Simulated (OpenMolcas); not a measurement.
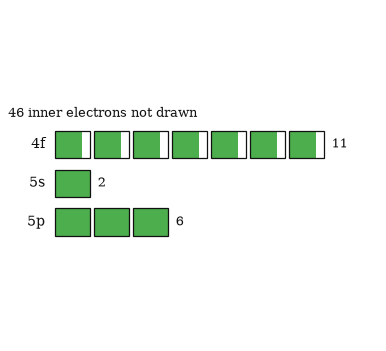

Fig. 1: The outer shells of the leading configuration of the lowest level: a box for each of the 2l + 1 orbitals, shaded by the share of the shell that is filled, with the electron count at the right.

Multiconfigurational calculation: Er³⁺ (part 1 of 2)

- system: Er³⁺, among 2 point charges of −0.5 e at 2.72 Å, linear (D∞h), whose field is part of the energies.
- method: state-averaged CASSCF, active space 11 electrons in the shell 4f, basis ANO-RCC-VTZP, DKH2 scalar Hamiltonian, spin-orbit coupling by RASSI with atomic mean-field integrals (OpenMolcas)

The input:
```
&GATEWAY
Coord
1

Er 0.0 0.0 0.0
Basis=ANO-RCC-VTZP
Group=XYZ
NoMove
AngMom=0.0 0.0 0.0
AMFI
XField
1 Angstrom 0
0.000000 0.000000 2.720000 -0.500000
&SEWARD
&RASSCF
FileOrb=start.orb
Symmetry=2
Spin=4
nActEl=11 0 0
Inactive=15 12
Ras2=0 7
CIRoot=35 35 1
SDav=35
CIMx=300
Iter=120 100
PrWF=0.3
OrbListing=Nothing
MaxOrb=0
>>> COPY $Project.JobIph JOB001
&RASSCF
FileOrb=start.orb
Symmetry=2
Spin=2
nActEl=11 0 0
Inactive=15 12
Ras2=0 7
CIRoot=112 112 1
SDav=112
CIMx=300
Iter=120 100
PrWF=0.3
OrbListing=Nothing
MaxOrb=0
CIOnly
>>> COPY $Project.JobIph JOB002
&RASSI
NrOfJobIphs=2 30 63
1 2 3 4 5 6 7 8 9 10 11 12 13 14 15 16 17 18 19 20 21 22 23 24 25 26 27
28 29 30
1 2 3 4 5 6 7 8 9 10 11 12 13 14 15 16 17 18 19 20 21 22 23 24 25 26 27
28 29 30 31 32 33 34 35 36 37 38 39 40 41 42 43 44 45 46 47 48 49 50 51
52 53 54 55 56 57 58 59 60 61 62 63
IphNames
JOB001
JOB002
EJob
SpinOrbit
DIPRint=1.0
SOCoupling=1000.0
Subsets=2
Property=9
'ANGMOM' 1 'ANGMOM' 2 'ANGMOM' 3 'MLTPL  1' 1 'MLTPL  1' 2 'MLTPL  1' 3
'AMFI' 1 'AMFI' 2 'AMFI' 3
SOProperty=3
'ANGMOM' 1 'ANGMOM' 2 'ANGMOM' 3
```

The file start.orb holds starting orbitals from an earlier step. A driver script formed the levels outside the program, from RASSI's spin-orbit matrix and the active-space energies, averaged over the components of each term or state.

Launched with:
```bash
OMP_NUM_THREADS=1 MOLCAS_MEM=2252 MOLCAS_PROJECT=a pymolcas a.inp > a.log  # once for each step of the input, in one work folder
```

Output (extracts):
```
--- SEWARD ---
Basis set label: ER.ANO-RCC...8S7P5D3F2G1H.

      Electronic valence basis set:
      ------------------
      Associated Effective Charge  68.000000 au
      Associated Actual Charge     68.000000 au
      Nuclear Model: Point charge

      Shell  nPrim  nBasis  Cartesian Spherical Contaminant
         s      25       8        X
         p      22       7        X
         d      15       5                 X
         f      11       3                 X
         g       4       2                 X
         h       2       1                 X
                  Relativistic Douglas-Kroll-Hess integrals:
                    - DKH order of Hamiltonian: 2
                    - DKH order of Properties : 0
                  Atomic mean-field integrals
--- RASSCF ---
Wave function specifications:
      -----------------------------

      Number of closed shell electrons          54
      Number of electrons in active shells      11
      Max number of holes in RAS1 space          0
      Max nr of electrons in RAS3 space          0
      Number of inactive orbitals               27
      Number of active orbitals                  7
      Number of secondary orbitals              70
      Spin quantum number                      1.5
      State symmetry                             2
Orbital specifications:
      -----------------------

      Symmetry species                           1   2
                                                ag  au
      Frozen orbitals                            0   0
      Inactive orbitals                         15  12
      Active orbitals                            0   7
      RAS1 orbitals                              0   0
      RAS2 orbitals                              0   7
      RAS3 orbitals                              0   0
      Secondary orbitals                        36  34
      Deleted orbitals                           0   0
      Number of basis functions                 51  53
      Number of CSFs                            35
      Number of root(s) required                35
      Iter CI   SX   CI       RASSCF       Energy    max ROT     max BLB   max BLB  Level Ln srch  Step   QN
          iter iter root      energy       change     param      element    value   shift minimum  type update
 Nr of preliminary CI iterations:   1
      Total energies have been shifted. Add               -13000.00 au
        1   1   11    0   -73.29545617    0.00E+00  -7.36E-02   16  32 2  3.69E-01*  0.00   0.00    SX    NO
        2   1   12    0   -73.32722211   -3.18E-02* -7.50E-02   19  35 2 -3.68E-01*  0.00   0.00    SX    NO
        3   1   11    0   -73.28644660    4.08E-02*  7.81E-02   19  35 2  4.44E-01*  0.00   0.00    SX    NO
        4   1   12    0   -73.27966767    6.78E-03*  8.31E-02   19  35 2 -4.26E-01*  0.00   0.00    SX    NO
        5   1   11    0   -73.23963239    4.00E-02* -4.43E-02   19  35 2  5.02E-01*  0.00   0.48    SX   YES
        6   1   10    0   -73.45912997   -2.19E-01* -2.96E-03   13  36 2  2.93E-02*  0.00   0.96    QN   YES
        7   1    8    0   -73.46002469   -8.95E-04* -8.23E-04   19  35 2  3.17E-03*  0.00   1.04    QN   YES
        8   1    8    0   -73.46004864   -2.40E-05* -1.17E-04   15  18 1 -7.19E-04*  0.00   0.97    QN   YES
        9   1    7    0   -73.46004938   -7.36E-07* -1.46E-05   12  25 2 -1.15E-04*  0.00   0.91    QN   YES
       10   1    4    0   -73.46004939   -1.27E-08*  8.85E-07    9  18 1  6.37E-06   0.00   1.02    QN   YES
       11   1    2    0   -73.46004939   -3.27E-11  -7.39E-08   15  16 1 -3.93E-07   0.00   1.02    QN   YES
      Convergence after 11 iterations
       12   1    2    0   -73.46004939    9.09E-12  -7.39E-08   15  16 1 -4.69E-08   0.00   1.02    QN   YES
      Natural orbitals and occupation numbers for root  1
      sym 2:   1.723270   1.332980   1.837134   1.213232   1.837134   1.332980   1.723270
      Natural orbitals and occupation numbers for root  2
      sym 2:   1.614022   1.421289   1.414273   1.585727   1.964689   1.226795   1.773205
      Natural orbitals and occupation numbers for root  3
      sym 2:   1.773205   1.421289   1.964689   1.226795   1.414273   1.585727   1.614022
::    RASSCF root number  1 Total energy: -13073.54381635
::    RASSCF root number  2 Total energy: -13073.54378957
::    RASSCF root number  3 Total energy: -13073.54378957
::    RASSCF root number  4 Total energy: -13073.54371254
::    RASSCF root number  5 Total energy: -13073.54371254
::    RASSCF root number  6 Total energy: -13073.54359141
::    RASSCF root number  7 Total energy: -13073.54359141
::    RASSCF root number  8 Total energy: -13073.54342400
::    RASSCF root number  9 Total energy: -13073.54342400
::    RASSCF root number 10 Total energy: -13073.54318120
::    RASSCF root number 11 Total energy: -13073.54318120
::    RASSCF root number 12 Total energy: -13073.54278229
::    RASSCF root number 13 Total energy: -13073.54278229
::    RASSCF root number 14 Total energy: -13073.46074465
::    RASSCF root number 15 Total energy: -13073.46074465
::    RASSCF root number 16 Total energy: -13073.46014339
::    RASSCF root number 17 Total energy: -13073.46014339
::    RASSCF root number 18 Total energy: -13073.46006283
::    RASSCF root number 19 Total energy: -13073.45966179
::    RASSCF root number 20 Total energy: -13073.45966179
::    RASSCF root number 21 Total energy: -13073.45946523
::    RASSCF root number 22 Total energy: -13073.41248470
::    RASSCF root number 23 Total energy: -13073.41243756
::    RASSCF root number 24 Total energy: -13073.41243756
::    RASSCF root number 25 Total energy: -13073.41243017
::    RASSCF root number 26 Total energy: -13073.41243017
::    RASSCF root number 27 Total energy: -13073.41231592
::    RASSCF root number 28 Total energy: -13073.41231592
::    RASSCF root number 29 Total energy: -13073.41227049
::    RASSCF root number 30 Total energy: -13073.41227049
--- RASSCF ---
Wave function specifications:
      -----------------------------

      Number of closed shell electrons          54
      Number of electrons in active shells      11
      Max number of holes in RAS1 space          0
      Max nr of electrons in RAS3 space          0
      Number of inactive orbitals               27
      Number of active orbitals                  7
      Number of secondary orbitals              70
      Spin quantum number                      0.5
      State symmetry                             2
Orbital specifications:
      -----------------------

      Symmetry species                           1   2
                                                ag  au
      Frozen orbitals                            0   0
      Inactive orbitals                         15  12
      Active orbitals                            0   7
      RAS1 orbitals                              0   0
      RAS2 orbitals                              0   7
      RAS3 orbitals                              0   0
      Secondary orbitals                        36  34
      Deleted orbitals                           0   0
      Number of basis functions                 51  53
      Number of CSFs                           112
      Number of root(s) required               112
      Iter CI   SX   CI       RASSCF       Energy    max ROT     max BLB   max BLB  Level Ln srch  Step   QN
          iter iter root      energy       change     param      element    value   shift minimum  type update
 Nr of preliminary CI iterations:   1
        1   1    0    0-13073.33401374    0.00E+00   0.00E+00   19  35 2 -1.13E-02*  0.00   0.00    SX    NO
      Natural orbitals and occupation numbers for root  1
      sym 2:   1.608689   1.560207   1.543673   1.574862   1.543673   1.560207   1.608689
      Natural orbitals and occupation numbers for root  2
      sym 2:   1.608689   1.560207   1.543673   1.574862   1.543673   1.560207   1.608689
      Natural orbitals and occupation numbers for root  3
      sym 2:   1.583740   1.574189   1.593628   1.496885   1.593628   1.574189   1.583740
::    RASSCF root number  1 Total energy: -13073.46157572
::    RASSCF root number  2 Total energy: -13073.46157572
::    RASSCF root number  3 Total energy: -13073.46147958
::    RASSCF root number  4 Total energy: -13073.46147958
::    RASSCF root number  5 Total energy: -13073.46140122
::    RASSCF root number  6 Total energy: -13073.46140122
::    RASSCF root number  7 Total energy: -13073.46134881
::    RASSCF root number  8 Total energy: -13073.46134881
::    RASSCF root number  9 Total energy: -13073.46131910
::    RASSCF root number 10 Total energy: -13073.46131910
::    RASSCF root number 11 Total energy: -13073.46130945
::    RASSCF root number 12 Total energy: -13073.43486066
::    RASSCF root number 13 Total energy: -13073.43486066
::    RASSCF root number 14 Total energy: -13073.43435391
::    RASSCF root number 15 Total energy: -13073.43435391
::    RASSCF root number 16 Total energy: -13073.43402190
::    RASSCF root number 17 Total energy: -13073.43402190
::    RASSCF root number 18 Total energy: -13073.43383176
::    RASSCF root number 19 Total energy: -13073.43383176
::    RASSCF root number 20 Total energy: -13073.43376960
::    RASSCF root number 21 Total energy: -13073.42064303
::    RASSCF root number 22 Total energy: -13073.42059550
::    RASSCF root number 23 Total energy: -13073.42059550
::    RASSCF root number 24 Total energy: -13073.42045129
::    RASSCF root number 25 Total energy: -13073.42045129
::    RASSCF root number 26 Total energy: -13073.42020527
::    RASSCF root number 27 Total energy: -13073.42020527
::    RASSCF root number 28 Total energy: -13073.41984834
::    RASSCF root number 29 Total energy: -13073.41984834
::    RASSCF root number 30 Total energy: -13073.41936687
```

(Continued in part 2.) Outcome of the run: converged.

Cost: the OpenMolcas run behind this took 45 s on one thread of Intel Xeon Platinum 8375C (Ice Lake). The host was shared with other jobs.
